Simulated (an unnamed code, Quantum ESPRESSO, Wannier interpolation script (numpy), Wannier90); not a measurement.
# Ni: anomalous Hall and Nernst conductivities from Wannier functions

Aim: the intrinsic anomalous Hall and Nernst conductivities of Ni, and how far they are converged.

Main program and level: unnamed code; PBE, plane waves, spinors with spin–orbit coupling; Wannier interpolation.

**What experiment says.** Anomalous Hall conductivity: -646 S/cm (counted along the magnetisation); bulk nickel, as quoted in X. Wang, D. Vanderbilt, J. R. Yates and I. Souza, arXiv:0708.0858 (2007), Table II.

Most raw output is cut from this account.

**1. Starting point**

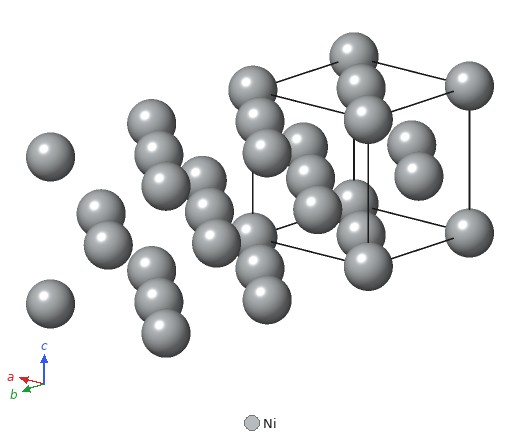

The cell as given, from a free direction (nickel light grey). 1×3×1 cells are drawn. This picture shows the conventional cell, with its axes. Some periodic images of atoms are drawn too.

The cell is taken from the Crystallography Open Database. 

**2. Self-consistent run**

Anomalous and spin Hall currents need spin–orbit coupling here, so the states are spinors from the start. The run fixes the density and the energy scale for the windows of the Wannier step. With the coupling on, the direction of the moments lowers the symmetry and decides which components may be finite. A path through the zone is solved too, as a test for the model.

Starting order: parallel moments, majority spin along (0.00, 0.00, 1.00).

input.yaml reads:

```yaml
crystal:
  lattice:
    - [0.0, 1.761935, 1.761935]
    - [1.761935, 0.0, 1.761935]
    - [1.761935, 1.761935, 0.0]
  atoms:
    - { symbol: Ni, position: [0.0, 0.0, 0.0], spin: 1.0, spin_axis: [0.0, 0.0, 1.0] }
kpoints:
  mp_grid: { grid: [10, 10, 10] }
  band_path:
    path:
      - [0.0, 0.0, 0.0]
      - [0.5, 0.0, 0.5]
      - [0.625, 0.25, 0.625]
      - [0.375, 0.375, 0.75]
      - [0.0, 0.0, 0.0]
      - [0.5, 0.5, 0.5]
    npoints: 15
scf:
  occupations: { method: fermi_dirac, width: 0.05 }
  n_extra_bands: 10
  max_iter: 120
hamiltonian:
  xc: pbe
  pseudopotentials: { kind: nc_fr }
magnetization:
  noncollinear: true
  spin_orbit: true
basis:
  ecutwfc: 1070.0
output:
  write_bands: true
  eigenvalues: true
checkpoint:
  write: ck
```

On the command line:

```sh
$ dft run input.yaml --threads 2 --pin off --max-ram 6144MiB --backend cpu --events-out ev --progress --plain --runs-dir out
```

Wall time 23 s (2 threads of Arm Neoverse V2, shared host); peak memory 0.39 GiB.

Numbers from this step:

| Property | Result |
| --- | --- |
| Fermi energy | 18.50 eV |
| magnetization | 0.7236 μB |

Spin moment about the atom, smooth weight 0.5 Å wide by atom:

```
atom  x (μB)  y (μB)  z (μB)   size
 Ni1   0.000   0.000   0.737  0.737
```

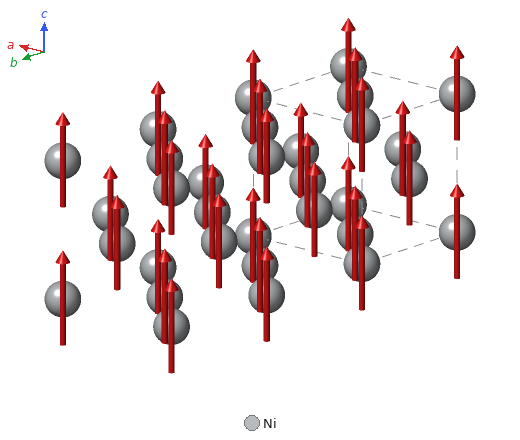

Spin moment about the atom, smooth weight 0.5 Å wide as arrows, the longest 0.737 μB. 1×3×1 conventional cells are drawn. Some periodic images of atoms are drawn too.

The run ends ferromagnetic, in the typed pattern.

The cutoff lies under the one recommended for these potentials, to save time; total energies need not be converged at it.

**3. The Wannier set**

The dense sums are done on a tight-binding model made from this coarse mesh. The frozen window covers the Fermi energy, where the model has to be best; the outer window reaches high to give the trial orbitals states to project on.

Trial orbitals: Ni 4s, Ni 4p and Ni 3d (18 spinor functions). The windows are counted from the Fermi energy of the run before: outer to 48.0 eV above it, frozen to 3.0 eV.

input.yaml, the sections that differ from step 2:

```yaml
kpoints:
  mp_grid: { grid: [10, 10, 10] }
checkpoint:
  read: ck
  post_process_only: true
output:
  wannier:
    kmesh: [7, 7, 7]
    projections:
      - { species: Ni, l: s, shell: 4 }
      - { species: Ni, l: p, shell: 4 }
      - { species: Ni, l: d, shell: 3 }
    seedname: w
    disentanglement:
      window: [9.21, 66.5]
      frozen_window: [9.21, 21.5]
      conv_tol: 1.0e-07
      mix: 1.0
    minimise: true
    conv_tol: 1.0e-05
    max_iter: 1500
    write_tb: true
    ahc: { kmesh: [21, 21, 21], sigma_tolerance_s_per_cm: 10.0 }
# crystal, scf, hamiltonian, magnetization, basis: as in step 2
```

The job ended after 2.7 min (2 threads; peak memory 1 GiB).

Numbers from this step:

```
gauge-invariant spread                         : 9.517 Å²
total spread                                   : 12.21 Å²
line searches of the spread                    : 48
subspace iterations                            : 41
mean miss of frozen states between mesh points : 0.007136 eV
```

w.ahc.toml

```text
mesh = [21, 21, 21]
sigma_tolerance_s_per_cm = 10.0
# the errors of sigma are of its sum over the zone: they say nothing of the Wannier model that is summed
dis_n_iter = 41
dis_converged = true
minimise_n_iter = 48
minimise_converged = true
minimise_end = "settled"
b_vectors_match_mmn = true
fermi_source = "both-meshes"

[[fermi]]
fermi_ev = 18.5112
sigma_source = "wannier-interpolation"
sigma_s_per_cm = [-2.5258, -2.5227, 2579.5688]

[fermi.scan]
fermi_ev = 18.5112
bz_sum = "stratified"
sigma_s_per_cm = [-2.5258, -2.5227, 2579.5688]
sigma_error_s_per_cm = [3.5861, 3.5885, 3.8126]
stratified_sigma_s_per_cm = [-2.5258, -2.5227, 2579.5688]
stratified_standard_error_s_per_cm = [3.5861, 3.5885, 3.8126]
near_crossing_error_s_per_cm = 9.7854
filled_states_min_max = [7, 12]
cells_refined = 3842

[fermi.scan.terms_ang2]
omega_bar = [-0.0000, 0.0000, -0.0008]
d_a = [0.0000, -0.0000, 0.0011]
d_d = [0.0011, 0.0011, -1.1596]
```

The run warns that some states missed the solver's threshold; the test on the path below shows whether that reached the model.

**4. Sums over the zone**

The Berry curvature peaks sharply where spin–orbit coupling splits states near the Fermi energy, so the sum is repeated on finer meshes, and a temperature smooths the occupation step.

A script picks the subspace from the projections, lowers the spread by a short descent, and takes spin and orbital operators from the orthonormalised projections. Pairs of states closer than 0.02 eV are damped in the spin and orbital sums (the key broadening serves the optics alone). Meshes are rounded to multiples of the Wannier mesh, and the results are averaged over the point group, which imposes its zeros and equalities. The tops of the windows are set anew from the energies on the Wannier mesh. The key l_leaves_out drops the listed p shells from the orbital operator. Vectors are given as (σ_yz, σ_zx, σ_xy). The axis is that of the majority spin, which the programs print as a positive magnetization (up less down electrons); the magnetic moment of electrons points against their spin, so papers that count along it give the other sign.

berry.in reads:

```
seed = w
model = projections
fermi_energy = 18.50460
temperature = 100
threads = 2
electrons = 10
moments = 0.000 0.000 0.737
meshes = 35 35 35  70 70 70  105 105 105
reduce_mesh = true
outer_window = 9.21 59.97
frozen_window = 9.21 21.50
subspace_iterations = 15
spread_steps = 150
start = atomic
l_leaves_out = 2  # p shells of the metals
broadening = 0.1
plane = -0.5 -0.5 -0.0  1 0 0  0 1 0
plane_points = 61
node_window = 0.2
node_mesh = 14
tight_binding_limit = true
bands_file = bands.tsv
path = 0 0 0  0.5 0 0.5  0.625 0.25 0.625  0.375 0.375 0.75  0 0 0  0.5 0.5 0.5
check_window = 1.5
```

On the command line:

```sh
$ python berry.py berry.in
```

It took 66 s on 2 threads; peak memory 0.49 GiB.

The model follows the run's bands within 1.5 eV of the Fermi energy to 12 meV r.m.s. and 102 meV at worst, inside the 50 and 400 meV that were set as limits.

Wannier model against the run's bands. Electronic bands along the path, in eV, zero at the Fermi level of the self-consistent run; # counts the bands kept:

```
point     #7     #8     #9    #10    #11    #12
    Γ  -1.68  -1.65  -1.35  -1.34  -0.64  -0.64
    X  -0.60   0.09   0.41   0.42   2.14   2.21
    U  -1.21  -0.88  -0.49   0.14   5.73   5.96
    K  -1.21  -0.89  -0.49   0.14   5.73   5.96
    Γ  -1.68  -1.65  -1.35  -1.34  -0.64  -0.64
    L  -0.76  -0.70  -0.39  -0.31   0.16   0.21
```

The same for DFT:

```csv
point,#7,#8,#9,#10,#11,#12
Γ,-1.68,-1.65,-1.35,-1.34,-0.64,-0.64
X,-0.59,0.09,0.42,0.43,2.27,2.33
U,-1.21,-0.88,-0.49,0.14,5.58,5.81
K,-1.21,-0.88,-0.49,0.14,5.58,5.81
Γ,-1.68,-1.65,-1.35,-1.34,-0.64,-0.64
L,-0.76,-0.71,-0.47,-0.39,0.16,0.20
```

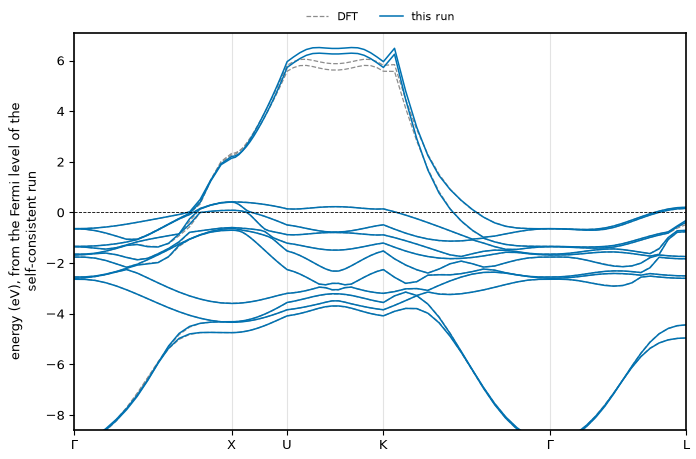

Electronic bands along the path; dashed: DFT.

On the meshes from coarse to fine the Hall conductivity along the spin axis at 100 K reads 2406, 2797 and 2347 S/cm. The last step changes it by about 19 %, so the sum is not converged.

On the meshes from coarse to fine the spin Hall component z:xy at 100 K reads 1386, 1533 and 1360 (hbar/e) S/cm. The last step changes it by about 13 %, so the sum is not converged.

T = 100 K, mesh [105, 105, 105]. Table of anomalous Hall conductivity, xy by shift of the Fermi energy, zero at the neutral filling:

```csv
shift of the Fermi energy (eV),"anomalous Hall conductivity, xy (S/cm)"
-1.4,-417
-1.2,-875
-1.0,-1768
-0.8,-2764
-0.6,-736
-0.4,-220
-0.2,398
0.0,2347
0.2,1330
0.4,435
0.6,213
0.8,138
1.0,97.5
1.2,72.8
1.4,56.3
```

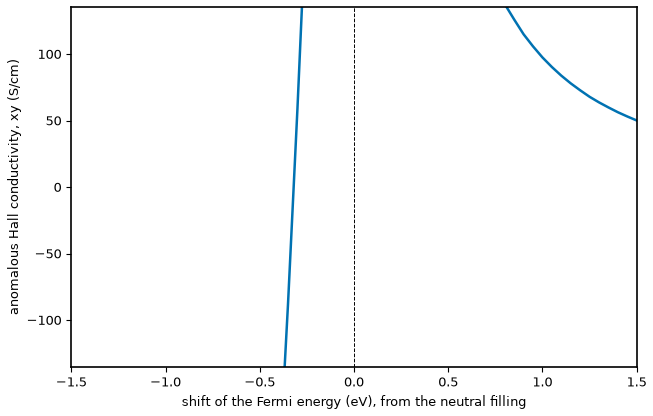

Anomalous Hall conductivity, xy, plotted against shift of the Fermi energy.

T = 100 K, mesh [105, 105, 105]. The spin Hall conductivity, z:xy by shift of the Fermi energy, zero at the neutral filling:

```csv
shift of the Fermi energy (eV),"spin Hall conductivity, z:xy ((hbar/e) S/cm)"
-1.4,-677
-1.2,-221
-1.0,185
-0.8,1321
-0.6,255
-0.4,272
-0.2,504
0.0,1360
0.2,879
0.4,332
0.6,200
0.8,148
1.0,116
1.2,94.9
1.4,79.2
```

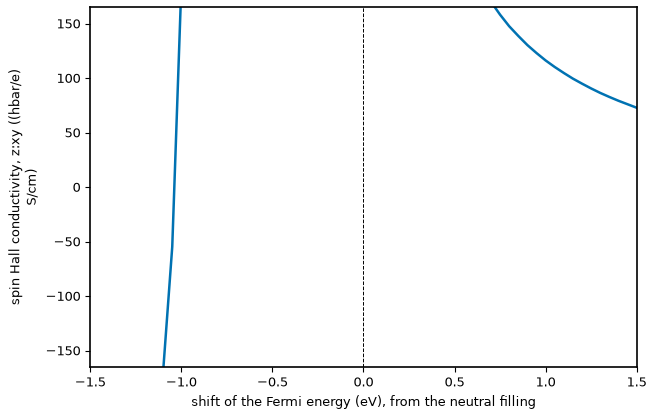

Spin Hall conductivity, z:xy against shift of the Fermi energy.

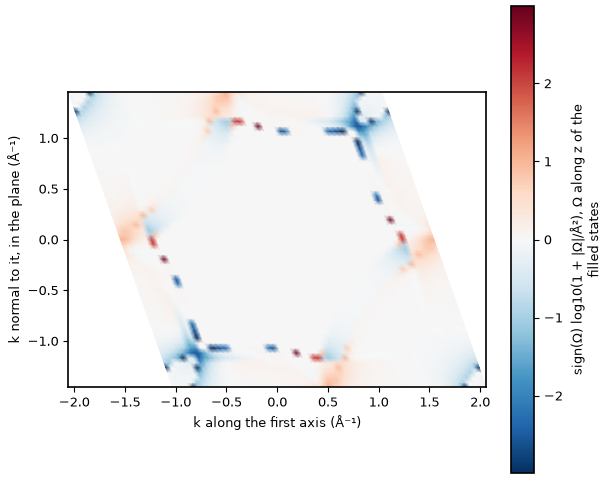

Sign(Ω) log10(1 + |Ω|/Å²), Ω along z of the filled states over k along [1.0, 0.0, 0.0] and k along [0.0, 1.0, 0.0].

Touching points found near the Fermi energy:

```
     k1       k2       k3  lower band of the model  E - EF (eV)  Chern number (0: line or unresolved)
 0.1043   0.1043  -0.2642                       11       -0.021                                     0
 0.4656   0.4666  -0.0678                        8        0.026                                     0
-0.1043  -0.1043   0.2642                       11       -0.021                                     0
-0.3556  -0.3556        0                       11       -0.068                                    -1
 0.3556   0.3556        0                       11       -0.068                                     1
 0.3685   0.3685   0.2642                       11       -0.021                                     0
-0.3685  -0.3685  -0.2642                       11       -0.021                                     0
-0.1043  -0.3685        0                       11       -0.021                                     0
-0.3685  -0.1043        0                       11       -0.021                                     0
 0.3774  -0.0098   0.3872                       10        0.076                                    -1
-0.0098   0.3774   0.3872                       10        0.076                                    -1
 0.1043   0.3685        0                       11       -0.021                                     0
 0.3685   0.1043        0                       11       -0.021                                     0
 0.3759   0.3759        0                       10       -0.032                                    -1
 0.4655  -0.4667  -0.0013                        8        0.026                                     0
-0.4667   0.4655  -0.0013                        8        0.026                                     0
 -0.354  -0.0603  -0.4143                        9       -0.186                                     0
-0.0603   -0.354  -0.4143                        9       -0.186                                     0
 0.4513  -0.0487      0.5                        8        0.011                                    -1
-0.0487   0.4513      0.5                        8        0.011                                    -1
 0.0487  -0.4513      0.5                        8        0.011                                     1
-0.4513   0.0487      0.5                        8        0.011                                     1
 0.4696   -0.463   0.0066                        8        0.026                                     0
 -0.463   0.4696   0.0066                        8        0.026                                     0
-0.3759  -0.3759        0                       10       -0.032                                     1
-0.0346  -0.3984  -0.3873                        9       -0.111                                    -1
-0.3984  -0.0346  -0.3873                        9       -0.111                                    -1
-0.0531   0.3611    0.308                        9       -0.144                                     0
 0.3611  -0.0531    0.308                        9       -0.144                                     0
-0.4693  -0.4632   0.0674                        8        0.026                                     0
 0.3528   0.0614   0.4142                        9       -0.193                                     0
 0.0614   0.3528   0.4142                        9       -0.193                                     0
-0.0063   -0.383  -0.3894                        8       -0.083                                     0
 -0.383  -0.0063  -0.3894                        8       -0.083                                     0
```

Lorentzian half width 0.1 eV; sound only where both levels lie in the frozen window. The interband conductivity by photon energy:

```csv
photon energy (eV),Re xx = Re yy (S/cm),Re zz (S/cm),Re xy (S/cm),Im xy (S/cm)
0.000,5255,5423,1281,0
0.500,3619,3643,-161,437
1.000,5138,5134,-261,40
1.500,5108,5092,-154,-38
2.000,5378,5341,-55,-133
2.500,3955,3956,-6,-71
3.000,3676,3679,-16,-51
3.500,2973,2974,6,-69
4.000,2520,2521,23,-61
4.500,2338,2342,48,-60
5.000,4230,4235,109,-28
5.500,5835,5831,25,80
6.000,3893,3893,-21,14
```

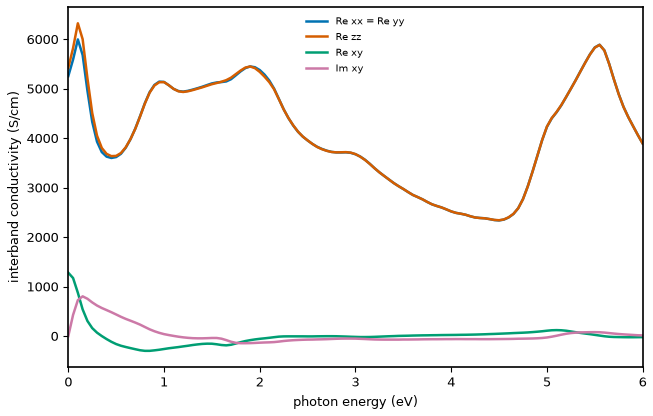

Interband conductivity against photon energy.

**5. The same on the program's own minimised functions**

The Hall conductivity doesn't hang on the choice of functions if both span the same states, so a second set is a check.

berry.in reads:

```
seed = w
model = tb_file
fermi_energy = 18.50460
temperature = 100
threads = 2
electrons = 10
moments = 0.000 0.000 0.737
meshes = 35 35 35  70 70 70
all_quantities = false
reduce_mesh = true
bands_file = bands.tsv
path = 0 0 0  0.5 0 0.5  0.625 0.25 0.625  0.375 0.375 0.75  0 0 0  0.5 0.5 0.5
check_window = 1.5
```

On the command line:

```sh
$ python berry.py berry.in
```

Elapsed: 9.7 s, on 2 threads; peak memory 0.22 GiB; 17 s of CPU time.

Read from the output:

```
miss along the path near the Fermi energy, r.m.s. : 0.006846 eV
total spread                                      : 12.21 Å²
```

On the same mesh the Hall value goes from 2797 to 3037 S/cm, a change of 8.6 %, on a mesh that isn't converged, so noise and choice aren't told apart. The Nernst value goes from 4.9 to 5 A/(m K).

**6. A changed input**

One choice of the model is changed to see whether the results hang on it: another start of the spread descent.

berry.in reads:

```
seed = w
model = projections
fermi_energy = 18.50460
temperature = 100
threads = 2
electrons = 10
moments = 0.000 0.000 0.737
meshes = 35 35 35  70 70 70
reduce_mesh = true
outer_window = 9.21 59.97
frozen_window = 9.21 21.50
subspace_iterations = 15
spread_steps = 150
l_leaves_out = 2  # p shells of the metals
broadening = 0.1
start = sp3
bands_file = bands.tsv
path = 0 0 0  0.5 0 0.5  0.625 0.25 0.625  0.375 0.375 0.75  0 0 0  0.5 0.5 0.5
check_window = 1.5
```

On the command line:

```sh
$ python berry.py berry.in
```

The job ended after 40 s (2 threads; peak memory 0.49 GiB; 60 s of CPU time).

Read from the output:

- gauge-invariant spread: 10.50 Å²
- miss along the path near the Fermi energy, r.m.s.: 0.009242 eV
- miss along the path near the Fermi energy, largest: 0.06563 eV
- total spread: 13.94 Å²

On the same mesh the Hall value goes from 2797 to 2823 S/cm, a change of 0.92 %, on a mesh that isn't converged, so noise and choice aren't told apart. The Nernst value goes from 4.9 to 5.5 A/(m K).

**7. Another try**

One choice of the model is changed to see whether the results hang on it: no averaging over the point group.

berry.in, as its differences from that of step 6:

```diff
@@ -7,4 +7,3 @@
 moments = 0.000 0.000 0.737
-meshes = 35 35 35  70 70 70
-reduce_mesh = true
+meshes = 35 35 35
 outer_window = 9.21 59.97
@@ -13,5 +12,7 @@
 spread_steps = 150
+start = atomic
 l_leaves_out = 2  # p shells of the metals
 broadening = 0.1
-start = sp3
+symmetrise = false
+reduce_mesh = false
 bands_file = bands.tsv
```

On the command line:

```sh
$ python berry.py berry.in
```

Elapsed: 23 s, on 2 threads; peak memory 0.48 GiB.

Numbers from this step:

| Item | Value |
| --- | --- |
| gauge-invariant spread | 10.50 Å² |
| miss along the path near the Fermi energy, r.m.s. | 0.01249 eV |
| miss along the path near the Fermi energy, largest | 0.1017 eV |
| total spread | 17.12 Å² |

On the same mesh the Hall value goes from 2406 to 2426 S/cm, a change of 0.85 %, on a mesh that isn't converged, so noise and choice aren't told apart. The Nernst value goes from 2.2 to 2.0 A/(m K).

**8. Results**

| Property | Result |
| --- | --- |
| state | ferromagnetic |
| anomalous Hall conductivity at 100 K (yz, zx, xy) | 0, 0, 2348 S/cm |
| anomalous Nernst conductivity at 100 K | 0, 0, 0.59 A/(m K), in doubt |
| spin Hall conductivity z:xy (spin:current,field) at 100 K | 1360 (hbar/e) S/cm |
| Wannier functions | 18, miss along the path 12 meV r.m.s. near the Fermi energy |

At 100 K the intrinsic Hall conductivity along the spin axis is 2348 S/cm (in doubt, see below). The spin Hall conductivity z:xy is 1360 (hbar/e) S/cm (in doubt, see below). Within ±1.0 eV this spin Hall component is largest in size, about 1438, with the Fermi energy shifted by -0.85 eV; away from zero shift the mesh wasn't checked. Two sets of Wannier functions give Hall values 7.9 % apart on the same mesh. In doubt: the Hall value (not converged in the mesh), the Nernst value (not converged in the mesh) and the spin Hall value (not converged in the mesh). A shift of the Fermi energy by ±0.1 eV moves the largest component between 1345 and 2441 S/cm, so doping, disorder or another functional can change it much. The curvature is concentrated in small spots (up to 2243 Å² on the map), which is why the sums need dense meshes. The search found 12 touching points with a Chern number within 0.2 eV of the Fermi energy; their charges sum to -4, so the list is not whole. The program's own scan, at 0 K and at its own Fermi energy (-11 meV from the script's), gives (-3, -3, 2580) S/cm (its stated error, up to 3.8, counts the sum alone), 274 S/cm from the script's 0 K value on the finest mesh. The script's fixed mesh converges poorly at 0 K, and the two use different Wannier functions. In the results only the spin Hall component with the spin along the moments is given; where spin–orbit splittings are small, it also hangs on the damping of close pairs (0.02 eV here). Only the intrinsic part is computed; wherever there are carriers, scattering adds side-jump and skew parts of either sign. The typed magnetic state was kept.

Computed beside measured (counted along the magnetisation):

```csv
run,computed (S/cm),measured,ratio
PBE,-2348,-646,3.63
```

**Verdict.** The last run gives 3.63 of the measured value, a clear miss. The cited paper computes -2203 S/cm itself, close to the value here, so the miss is not peculiar to this run. The direction of the moments in the measurement isn't matched here. Measured values hold side-jump and skew-scattering parts, disorder and temperature, and differ between samples; the intrinsic part is sensitive to where the functional puts states near the Fermi energy.

[Logs and program files are shortened in this print: banners, set-up blocks, solver, clock and traceback lines can be left out without a mark of their own.]

[Logs are printed without paths, hosts, clocks, repeated set-up lines and the standing remarks that a program may print on its own settings, such as how far it seeks lower states.]

[Hosts, paths, dates, database ids (printed as entryN), source tags and the programs' standing remarks are cut or masked in the printed files.]

[Where a cell is said to come from a database of computed structures, the database is the Materials Project.]

[Lattice constants of own cells that a recipe calls measured were typed without a cited source.]

[This study's Quantum ESPRESSO runs used version 7.5.]
